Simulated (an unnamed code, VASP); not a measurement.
# C (Graphite): VASP beside the unnamed code

One calculation is typed for both programs; each brings its own data sets. How far apart do they land? Valence electrons are named where the data sets of a main pair hold unlike numbers.

Calculated with the unnamed code; plane waves, with VASP 6.6.1 beside it; band structure at LDA.

The database entry behind the starting cell differs from later determinations by our own check (0.1 to 0.3 % short, probably kX units), so it need not match the best structure at ambient conditions.

### Step 1. The starting structure

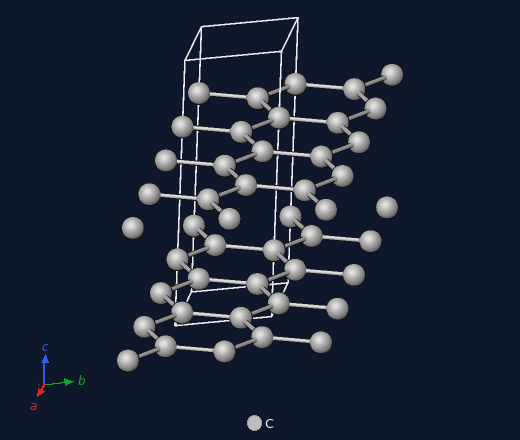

The cell as given, slightly off an axis (carbon light grey). 4×2×1 cells are drawn. Bonds to atoms that aren't drawn are left out. Some periodic images of atoms are drawn too.

### Step 2. The unnamed code: band structure, LDA

The unnamed code runs on its default PAW (the set named soft_2) files.

A single point gives forces, pressure and levels at one fixed geometry, so differences don't come from the geometry; what else differs is listed under the comparison.

File input.yaml:

```yaml
crystal:
  lattice:
    - [2.456, 0.0, 0.0]
    - [-1.228, 2.1269583917, 0.0]
    - [0.0, 0.0, 6.696]
  atoms:
    - { symbol: C, position: [0.0, 0.0, 0.75] }
    - { symbol: C, position: [0.0, 0.0, 0.25] }
    - { symbol: C, position: [0.3333333333, 0.6666666667, 0.75] }
    - { symbol: C, position: [0.6666666667, 0.3333333333, 0.25] }
hamiltonian:
  xc: lda
  pseudopotentials: { kind: paw }
kpoints:
  mp_grid: { grid: [6, 6, 2] }
  band_path:
    path:
      - [0.0, 0.0, 0.0]
      - [0.13333, 0.0, 0.0]
      - [0.3, 0.0, 0.0]
      - [0.46667, 0.0, 0.0]
      - [0.46667, 0.06667, 0.0]
      - [0.41111, 0.17778, 0.0]
      - [0.35556, 0.28889, 0.0]
      - [0.28889, 0.28889, 0.0]
      - [0.17778, 0.17778, 0.0]
      - [0.06667, 0.06667, 0.0]
      - [0.0, 0.0, 0.03333]
      - [0.0, 0.0, 0.2]
      - [0.0, 0.0, 0.36667]
      - [0.0, 0.0, 0.5]
      - [0.16667, 0.0, 0.5]
      - [0.3, 0.0, 0.5]
      - [0.46667, 0.0, 0.5]
      - [0.46667, 0.06667, 0.5]
      - [0.41111, 0.17778, 0.5]
      - [0.35556, 0.28889, 0.5]
      - [0.28889, 0.28889, 0.5]
      - [0.17778, 0.17778, 0.5]
      - [0.06667, 0.06667, 0.5]
      - [0.5, 0.0, 0.46667]
      - [0.5, 0.0, 0.3]
      - [0.5, 0.0, 0.13333]
      - [0.33333, 0.33333, 0.0]
      - [0.33333, 0.33333, 0.16667]
      - [0.33333, 0.33333, 0.33333]
      - [0.33333, 0.33333, 0.5]
    npoints: 1
scf:
  occupations: { method: gaussian, width: 0.02 }
  n_extra_bands: 8
output:
  forces: true
  stress: true
  eigenvalues: true
```

Run with:

```sh
$ dft run input.yaml --threads 2 --pin off --max-ram 4608MiB --backend cpu --events-out ev --progress --plain --runs-dir out
```

Numbers of over 12 decimals in the logs are rounded to 6 here.

The program printed:

```text
scf.n_extra_bands = 8 over 8 filled bands (N_el = 16.0): the run solves 16 bands
Engine: dft, aarch64-unknown-linux-gnu
Pseudopotentials: kind: paw
Pseudopotential: C, paw, valence charge 4, recommended cutoff 420 eV (normal), C.paw
Functional definition: SPW92
  exchange = slater_x
  correlation = pw_c
Crystal: 4 atoms, lattice volume = 34.979 Å³
Basis set: ecut = 420 eV, 653 PW (Γ)
Bands: 16, of which v1, the nominal top of the filled ones, is band 8 counted from 1 (7 counted from 0)
Symmetry: 24 space group operations
Space group: P63/mmc (ITA 194), of the structure as read, at distance tolerance 3.3e-5 Å
k-points: 14 of 72
Non-local potential: C, projectors of the file, l = 0: 2, l = 1: 2, l = 2: 1
PAW form: soft (Blöchl's): semilocal exchange-correlation on the pseudo side does not see the compensation charge
PAW frozen core: C, regenerated for the run's functional, and the local potential with it (the file was generated under x = pbe(κ = 0.804, μ = 0.219515), c = pbe(β = 0.066725))
PAW one-centre angular grid: C, 110 points (default); XC on 64 Gauss nodes
Initial density: superposition of atomic densities (neutral atoms: chi_scale 0, normalization atom), corrected by the library's trained network
Initial wavefunctions: pseudopotential atomic-orbital guess
Functional: x = slater, c = lda
SCF iter   1: F=—  HF=-971.841343 eV  |F-HF|=—  |Δ(HF+E_count)|=         —  Δρ=6.10e-3  dr2=4.69e-3  ethr=1.77e-3  ⟨swp⟩=4.9  Hψ=1068  notcnv=0
preconditioner: auto → none  [insulator: Δε(μ)=0.025 eV  Ē_g=18.273 eV  σ=0.020 eV  W_gap=0.53  n_scr=4 (ndim 8)  ℏωp=25.1 eV  f_vac=0.001  D(μ)=5.72/eV (n_scr^D=82)  ε∞_Penn≈2.9]
SCF iter   2: F=—  HF=-971.841372 eV  |F-HF|=—  |Δ(HF+E_count)|=   2.94e-5  Δρ=2.90e-3  dr2=1.07e-3  ethr=2.93e-5  ⟨swp⟩=2.6  Hψ=435  notcnv=0  defer=30
SCF iter   3: F=—  HF=-971.841186 eV  |F-HF|=—  |Δ(HF+E_count)|=   1.87e-4  Δρ=1.78e-4  dr2=8.83e-6  ethr=6.66e-6  ⟨swp⟩=1.0  Hψ=188  notcnv=0  defer=30
SCF iter   4: F=—  HF=-971.841178 eV  |F-HF|=—  |Δ(HF+E_count)|=   7.67e-6  Δρ=4.85e-5  dr2=6.04e-7  ethr=5.52e-8  ⟨swp⟩=2.2  Hψ=284  notcnv=0  defer=30
iter 5 did not close the SCF: its close was put off for the readings that it lacked (scf_convergence_deferred on its scf_iter line)
SCF iter   5: F=-971.841178 eV  HF=-971.841178 eV  |F-HF|=6.17e-9  |Δ(HF+E_count)|=   1.12e-7  Δρ=7.90e-6  dr2=1.30e-8  ethr=3.78e-9  ⟨swp⟩=2.1  Hψ=302  notcnv=0  defer=30
SCF iter   6: F=-971.841178 eV  HF=-971.841178 eV  |F-HF|=2.69e-10  |Δ(HF+E_count)|=   3.56e-9  Δρ=1.28e-6  dr2=4.07e-10  ethr=8.15e-11  ⟨swp⟩=5.4  Hψ=923  notcnv=0
SCF 1 converged in 6 iterations: F = -971.841178 eV  dr2 = 4.07e-10
  greatest PAW one-centre occupation: 0.668 electrons in one spin orbital (limit 2), on the C atom at site 1 (counted from 0), in its partial waves of l = 0
NSCF: frozen V_eff on 30 k-points
SCF converged after 6 iterations
Free energy (F): -971.841178 eV
Harris-Foulkes:  -971.841178 eV  (|F-HF|=2.69e-10)
Internal energy: -971.840034 eV  (E = F + TS)
E sigma→0 (E₀):  -971.840606 eV
Entropy (-TS):   -0.001144 eV (-0.286 meV/atom)
Fermi energy:    6.782079 eV
--- Per-component energies (eV) ---
  E_band       = -36.441338
  E_kinetic    = 364.591472
  E_local      = -614.957045  (includes V_loc(G=0)·N_el)
  E_nonlocal   = 113.858521
  E_hartree    = 183.708121
  E_xc         = -190.253754
  E_vxc        = -236.542615  (∫ρ·V_xc dr)
  E_paw        = -367.677637  (= ΣΔE_a)
  E_vpaw       = -30.808021  (= ΣTr[D̂ρ^β])
  E_aug_tail   = 0.000039  (compensation charges beyond the density's cutoff)
  E_ewald      = -461.361081
  E_core_change = 0.251330  (= ΣΔE_core)
  E_smearing   = -0.001144  (= −TS)
  E_closure    = -0.000000  (closes the sum)
  Σ components = -971.841178   (vs F -971.841178, Δ=0.00e0)
--- Forces (eV/Å), atoms counted from 1 ---
  atom   1  C      0.00000000     0.00000000     0.00000000
  atom   2  C      0.00000000    -0.00000000     0.00000000
  atom   3  C     -0.00000000    -0.00000000     0.00000000
  atom   4  C      0.00000000     0.00000000     0.00000000
  max |Σ_I F_I| component: 2.22e-16 eV/Å
--- Stress (GPa, compression-positive) ---
       -5.155652      -0.000000       0.000000
       -0.000000      -5.155652      -0.000000
        0.000000      -0.000000      -0.537739
  P = ⅓ Tr σ = -3.6163 GPa (-36.163 kbar)
--- Band table (eV; the first three rows and the last of 14) ---
  k-point 0: bands = [... 4 lower, 3.7990, 3.7990, 3.8172, 3.8172, 10.6765, 15.1650, 15.1650, 15.2188, ... 4 higher]
  k-point 1: bands = [... 4 lower, 3.8090, 3.8090, 3.8090, 3.8090, 13.3488, 13.3488, 15.1904, 15.1904, ... 4 higher]
  k-point 2: bands = [... 4 lower, 1.5206, 1.5871, 2.6425, 2.6831, 11.4816, 15.1509, 15.3383, 15.9932, ... 4 higher]
  k-point 13: bands = [... 4 lower, -3.8519, -3.8519, 6.7820, 6.7820, 6.8011, 6.8011, 16.6395, 16.6395, ... 4 higher]
```

The job ended after 0.49 s (2 threads of Arm Neoverse V2, shared host; peak memory 0.24 GiB).

In the SCF lines HF is the Harris–Foulkes energy and dr2 the Hartree energy of the density residual, in eV; the loop may stop once dr2 is under the threshold and the program's other checks hold. Hψ counts applications of the Hamiltonian.

### Step 3. VASP: band structure, LDA

The same cell, functional (in two slightly different forms), mesh and smearing now go to VASP, with its own data sets.

Lines of VASP's logs that name or quote its potential files are left out.

File INCAR:

```
SYSTEM = C
PREC = Accurate
ENCUT = 520
EDIFF = 1E-06
NELM = 100
ISMEAR = 0
SIGMA = 0.02
LREAL = .FALSE.
ALGO = Normal
GGA = CA
NBANDS = 22
LORBIT = 11
LWAVE = .FALSE.
LCHARG = .FALSE.
KPAR = 8
```

File POSCAR:

```
C
1.0
    2.4560000000      0.0000000000      0.0000000000
   -1.2280000000      2.1269583917      0.0000000000
    0.0000000000      0.0000000000      6.6960000000
C
4
Direct
    0.0000000000      0.0000000000      0.7500000000
    0.0000000000      0.0000000000      0.2500000000
    0.3333333333      0.6666666667      0.7500000000
    0.6666666667      0.3333333333      0.2500000000
```

File KPOINTS:

```
Automatic mesh
0
Gamma
6 6 2
0 0 0
```

File KPOINTS_OPT:

```
Line mode
16
Line-mode
Reciprocal
  0.00000000   0.00000000   0.00000000 GAMMA
  0.50000000   0.00000000   0.00000000 M

  0.50000000   0.00000000   0.00000000 M
  0.33333333   0.33333333   0.00000000 K

  0.33333333   0.33333333   0.00000000 K
  0.00000000   0.00000000   0.00000000 GAMMA

  0.00000000   0.00000000   0.00000000 GAMMA
  0.00000000   0.00000000   0.50000000 A

  0.00000000   0.00000000   0.50000000 A
  0.50000000   0.00000000   0.50000000 L

  0.50000000   0.00000000   0.50000000 L
  0.33333333   0.33333333   0.50000000 H

  0.33333333   0.33333333   0.50000000 H
  0.00000000   0.00000000   0.50000000 A

  0.50000000   0.00000000   0.50000000 L
  0.50000000   0.00000000   0.00000000 M

  0.33333333   0.33333333   0.00000000 K
  0.33333333   0.33333333   0.50000000 H
```

The projector-augmented-wave data sets are C (PBE family, release 64).

Run with:

```sh
$ mpirun -np 8 vasp_std
```

The program printed:

```text
[banner, memory and clock lines left out]
running    8 mpi-ranks, on    1 nodes
 distrk:  each k-point on    1 cores,    8 groups
 distr:  one band on    1 cores,    1 groups

 POSCAR found type information on POSCAR C
 POSCAR found :  1 types and       4 ions
|                                                                             |
|           W    W    AA    RRRRR   N    N  II  N    N   GGGG   !!!           |
|           W    W   A  A   R    R  NN   N  II  NN   N  G    G  !!!           |
|           W    W  A    A  R    R  N N  N  II  N N  N  G       !!!           |
|           W WW W  AAAAAA  RRRRR   N  N N  II  N  N N  G  GGG   !            |
|           WW  WW  A    A  R   R   N   NN  II  N   NN  G    G                |
|           W    W  A    A  R    R  N    N  II  N    N   GGGG   !!!           |
|                                                                             |
|     For optimal performance we recommend to set                             |
|       NCORE = 2 up to number-of-cores-per-socket                            |
|     NCORE specifies how many cores store one orbital (NPAR=cpu/NCORE).      |
|     This setting can greatly improve the performance of VASP for DFT.       |
|     The default, NCORE=1 might be grossly inefficient on modern             |
|     multi-core architectures or massively parallel machines. Do your        |
|     Unfortunately you need to use the default for GW and RPA                |
|     calculations (for HF NCORE is supported but not extensively tested      |
|     yet).                                                                   |
|                                                                             |

|                                                                             |
|               ----> ADVICE to this user running VASP <----                  |
|                                                                             |
|     You enforced a specific xc type in the INCAR file but a different       |
|     [... a line on the potential file left out ...]
|     I HOPE YOU KNOW WHAT YOU ARE DOING!                                     |
|                                                                             |

 LDA part: xc-table for (Slater(with rela. corr.)+CA(PZ))
 , standard interpolation
 POSCAR, INCAR and KPOINTS ok, starting setup
 FFT: planning ... GRIDC
 FFT: planning ... GRID_SOFT
 FFT: planning ... GRID
 WAVECAR not read
 entering main loop
       N       E                     dE             d eps       ncg     rms          rms(c)
DAV:   1     0.240722296201E+02    0.24072E+02   -0.75307E+03   616   0.679E+02
DAV:   2    -0.409699775866E+02   -0.65042E+02   -0.60395E+02   812   0.157E+02
DAV:   3    -0.430489320758E+02   -0.20790E+01   -0.20594E+01   780   0.239E+01
DAV:   4    -0.430596807309E+02   -0.10749E-01   -0.10728E-01   758   0.208E+00
DAV:   5    -0.430597388246E+02   -0.58094E-04   -0.58089E-04   776   0.145E-01    0.902E+00
DAV:   6    -0.410294624314E+02    0.20303E+01   -0.99336E-01   708   0.547E+00    0.510E+00
DAV:   7    -0.404118184971E+02    0.61764E+00   -0.12250E+00   716   0.605E+00    0.144E+00
DAV:   8    -0.404167735389E+02   -0.49550E-02   -0.66254E-02   682   0.131E+00    0.614E-01
DAV:   9    -0.404117591891E+02    0.50143E-02   -0.20718E-03   738   0.337E-01    0.301E-01
DAV:  10    -0.404108205115E+02    0.93868E-03   -0.14037E-03   738   0.211E-01    0.765E-02
DAV:  11    -0.404109616781E+02   -0.14117E-03   -0.13942E-04   740   0.788E-02    0.134E-01
DAV:  12    -0.404108213050E+02    0.14037E-03   -0.69369E-05   756   0.722E-02    0.482E-02
DAV:  13    -0.404108035650E+02    0.17740E-04   -0.15121E-05   752   0.246E-02    0.103E-02
DAV:  14    -0.404108029731E+02    0.59185E-06   -0.18191E-06   646   0.764E-03
   1 F= -.40410803E+02 E0= -.40410237E+02  d E =-.113266E-02
 Start KPOINTS_OPT (optional k-point list driver)
k-point batch [1-14\144]
       N       E                     dE             ncg
DAV:   1     0.423595629433E+02   -0.47592E+04      616
DAV:   2    -0.932540075933E+03   -0.97490E+03      816
DAV:   3    -0.966847447290E+03   -0.34307E+02      778
DAV:   4    -0.966974955174E+03   -0.12751E+00      730
DAV:   5    -0.966975393718E+03   -0.43854E-03      794
DAV:   6    -0.966975396012E+03   -0.22943E-05      732
DAV:   7    -0.966975396039E+03   -0.26412E-07      662
[...]
k-point batch [141-144\144]
       N       E                     dE             ncg
DAV:   1     0.882768979206E+04   -0.35954E+04      176
DAV:   2     0.862602790197E+04   -0.20166E+03      218
DAV:   3     0.862054217772E+04   -0.54857E+01      232
DAV:   4     0.862050167627E+04   -0.40501E-01      188
DAV:   5     0.862050113791E+04   -0.53836E-03      248
DAV:   6     0.862050112720E+04   -0.10708E-04      190
DAV:   7     0.862050112696E+04   -0.24180E-06      232
```

OUTCAR, selected parts (step 3):

```text
ion  position               nearest neighbor table
   1  0.000  0.000  0.750-   3 1.42   3 1.42   3 1.42
   2  0.000  0.000  0.250-   4 1.42   4 1.42   4 1.42
   3  0.333  0.667  0.750-   1 1.42   1 1.42   1 1.42
   4  0.667  0.333  0.250-   2 1.42   2 1.42   2 1.42

  LATTYP: Found a hexagonal cell.
 ALAT       =     2.4560000000
 C/A-ratio  =     2.7263843648

 Subroutine GETGRP returns: Found 24 space group operations
 (whereof 12 operations were pure point group operations)

The static configuration has the point symmetry D_3d.
 The point group associated with its full space group is D_6h.

 Found     14 irreducible k-points:

   k-points           NKPTS =     14   k-points in BZ     NKDIM =     14   number of bands    NBANDS=     22

   dimension x,y,z NGX =    18 NGY =   18 NGZ =   50
   dimension x,y,z NGXF=    36 NGYF=   36 NGZF=  100

   ENCUT  =  520.0 eV  38.22 Ry    6.18 a.u.   4.57  4.57 12.45*2*pi/ulx,y,z

   NELECT =      16.0000    total number of electrons

 k-points in reciprocal lattice and weights: Automatic mesh
   0.00000000  0.00000000  0.00000000       0.014
   0.16666667 -0.00000000  0.00000000       0.083
   0.33333333 -0.00000000  0.00000000       0.083
   0.50000000 -0.00000000  0.00000000       0.042
   0.16666667  0.16666667  0.00000000       0.083
   0.33333333  0.16666667  0.00000000       0.167
   0.33333333  0.33333333  0.00000000       0.028
   0.00000000  0.00000000  0.50000000       0.014
   0.16666667 -0.00000000  0.50000000       0.083
[...]
0.33333333  0.16666667  0.50000000       0.167
   0.33333333  0.33333333  0.50000000       0.028

 average (electrostatic) potential at core
       1 -50.6614       2 -50.6614       3 -50.6346       4 -50.6346

 E-fermi :   4.4754

 k-point     1 :       0.0000    0.0000    0.0000
  band No.  band energies     occupation
    ...
      4      -2.1112      2.00000
      5       1.4888      2.00000
      6       1.4888      2.00000
      7       1.5075      2.00000
      8       1.5075      2.00000
      9       8.3511      0.00000
     10      12.8509      0.00000
     11      12.8509      0.00000
     12      12.9048      0.00000
     13      12.9048      0.00000
    ...

 k-point     2 :       0.1667   -0.0000    0.0000
  band No.  band energies     occupation
    ...
      4      -1.3569      2.00000
      5      -0.7871      2.00000
      6      -0.7203      2.00000
      7       0.3334      2.00000
      8       0.3749      2.00000
      9       9.1565      0.00000
     10      12.8433      0.00000
     11      13.0302      0.00000
     12      13.7072      0.00000
     13      14.1036      0.00000
    ...

 k-point     3 :       0.3333   -0.0000    0.0000
  band No.  band energies     occupation
    ...
      4      -4.9561      2.00000
      5      -1.3015      2.00000
      6      -1.2476      2.00000
      7      -1.0334      2.00000
      8       0.7520      2.00000
      9       8.9786      0.00000
     10       9.9346      0.00000
     11      11.5314      0.00000
     12      12.2416      0.00000
     13      12.6341      0.00000
    ...

  Total       -0.6487273     -0.6487273     -0.1458225     -0.0000000      0.0000000      0.0000000
  in kB      -29.7146037    -29.7146037     -6.6793201     -0.0000000      0.0000000      0.0000000
  external PRESSURE =     -22.0361758 kB  Pullay stress =       0.0000000 kB

  energy-cutoff  :      520.00
  volume of cell :       34.98
      direct lattice vectors                 reciprocal lattice vectors
     2.456000000  0.000000000  0.000000000     0.407166124  0.235077471  0.000000000
    -1.228000000  2.126958392  0.000000000     0.000000000  0.470154942  0.000000000
     0.000000000  0.000000000  6.696000000     0.000000000  0.000000000  0.149342891

 POSITION                                       TOTAL-FORCE (eV/Angst)
 -----------------------------------------------------------------------------------
      0.00000      0.00000      5.02200         0.000000     -0.000000     -0.000000
      0.00000      0.00000      1.67400        -0.000000      0.000000     -0.000000
     -0.00000      1.41797      5.02200        -0.000000      0.000000      0.000000
      1.22800      0.70899      1.67400         0.000000     -0.000000     -0.000000
 -----------------------------------------------------------------------------------
    total drift:                               -0.000000      0.000000      0.000000

  FREE ENERGIE OF THE ION-ELECTRON SYSTEM (eV)
  ---------------------------------------------------
  free  energy   TOTEN  =       -40.4108029731 eV

  energy  without entropy=      -40.4096703170  energy(sigma->0) =      -40.41023665

 total charge
# of ion       s       p       d       tot
------------------------------------------
    1        0.850   1.798   0.000   2.647
    2        0.850   1.798   0.000   2.647
    3        0.849   1.801   0.000   2.650
    4        0.849   1.801   0.000   2.650
--------------------------------------------------
tot          3.397   7.197   0.000  10.594

[... 3 further parts left out ...]
```

The k-mesh is coarse for a metal. At this level the cell is under a tension of 2.2 GPa, so at these settings it is away from equilibrium.

### Step 4. Comparison

Known differences besides the potentials themselves: the two LDA forms differ slightly; the cutoff is 420 eV in the unnamed code and 520 eV in VASP; the unnamed code makes its cores anew for this functional, VASP keeps those of its PBE data sets; VASP's log shows a relativistic correction to its local exchange, the unnamed code's none. Total energies have different zeros and are not compared.

Both answers:

| quantity | unnamed code | VASP | difference |
| --- | --- | --- | --- |
| pressure (GPa) | -3.62 | -2.20 | -1.41 |
| pressure without the unnamed code's Pulay correction (GPa) | -4.36 | -2.20 | -2.15 |

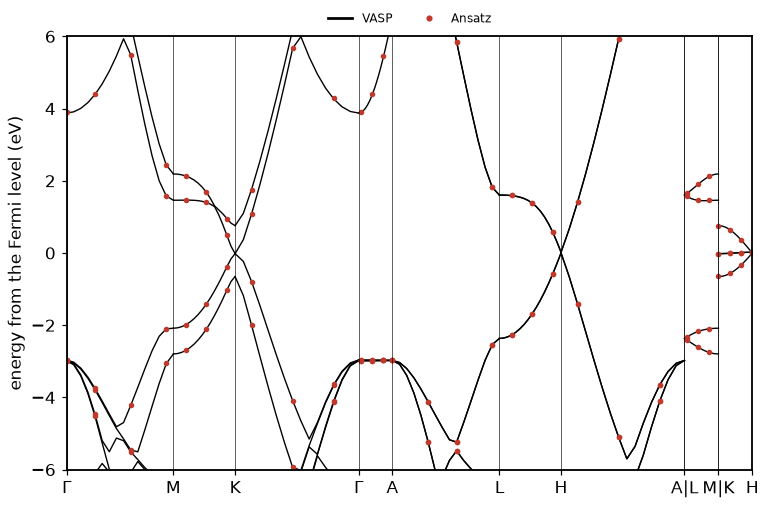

Bands from VASP (lines) and levels from the unnamed code (dots). Dots without a line are higher empty bands that the VASP plot leaves out.

Levels from 3 eV below to 2 eV above the Fermi level differ by 3 meV r.m.s. and 6 meV at most; each VASP level is matched to the nearest of the unnamed code, which flatters the figure a little. The unnamed code's pressure holds a Pulay correction of 0.74 GPa; VASP's holds none.

### Step 5. Other set-ups

Further runs change the set-up of one program: the unnamed code's method, potentials or start, or VASP's data sets, cutoff or form of LDA. The table gives the unnamed code less VASP for each quantity, since a change that brings one quantity closer may part another.

| run | pressure (GPa) | pressure without the unnamed code's Pulay correction (GPa) |
| --- | --- | --- |
| as above | -1.4 | -2.2 |
| cores kept as stored | -0.99 | -1.7 |
| unnamed code's larger PAW set (cutoff 800 eV) | -1.3 | -1.5 |
| norm-conserving potentials (cutoff 1116 eV) | -0.100 | -0.27 |

Wall times of the further runs, in the table's order: the unnamed code 0.49 s, the unnamed code 1.5 s and the unnamed code 1.4 s, on 2 threads of Arm Neoverse V2, shared host.

### Step 6. Summary of results

* difference in pressure (band structure, LDA): -1.4 GPa

What this shows: The difference in pressure is -1.4 GPa (band structure, LDA), beyond the 1 GPa picked in this series as the mark of a large difference. Band structure, LDA, cores kept as stored: the difference in pressure goes from -1.4 to -0.99 GPa. Band structure, LDA, the unnamed code's larger PAW set (cutoff 800 eV): the difference in pressure without the unnamed code's Pulay correction goes from -2.2 to -1.5 GPa. Band structure, LDA, norm-conserving potentials (cutoff 1116 eV): the difference in pressure goes from -1.4 to -0.100 GPa; the difference in pressure without the unnamed code's Pulay correction goes from -2.2 to -0.27 GPa. How closely two codes agree says nothing of how well the functional describes the real material.

[Lines on the potential files, build, host, timing and source positions are cut from VASP's logs without a mark.]

[Logs are printed without paths, hosts, clocks, repeated set-up lines and the standing remarks that a program may print on its own settings, such as how far it seeks lower states.]

[Hosts, paths, dates, database ids (printed as entryN), source tags and the programs' standing remarks are cut or masked in the printed files.]
